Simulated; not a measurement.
# Counting the atoms in a cell of TiBrO

TiBrO (space group Pmmn, No. 59); a = 3.344 Å, b = 4.024 Å and c = 8.158 Å. The picture shows the structure after relaxing cell and atoms with PBEsol.

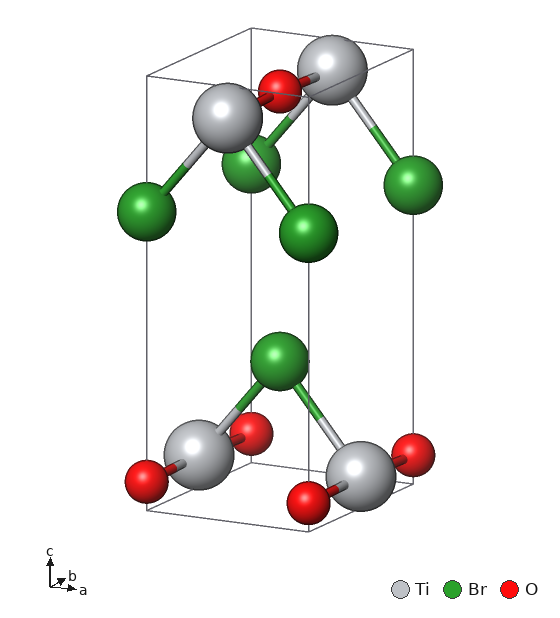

The picture shows more atoms than one cell owns: a corner is shared by eight cells, an edge by four and a face by two. That gives:

| element | place | drawn | share of each | atoms |
| --- | --- | --- | --- | --- |
| Ti | on a face | 4 | 1/2 | 2 |
| Br | on an edge | 4 | 1/4 | 1 |
| Br | inside | 1 | 1 | 1 |
| O | on an edge | 4 | 1/4 | 1 |
| O | inside | 1 | 1 | 1 |

So the cell holds 2 Ti, 2 Br and 2 O, which is two formula units of TiBrO.

Its volume is 109.77 Å³ and the atoms in it weigh 287.54 u, so the density is 287.54 × 1.6605 / 109.77 = 4.35 g/cm³.

Cost of the run (cell relaxation, PBEsol, TiBrO, 6 atoms, k-mesh 10×8×4, cutoff 420 eV): 6.8 s of wall time on 1 × NVIDIA GB200 with 16 threads of Arm Neoverse V2, shared host.
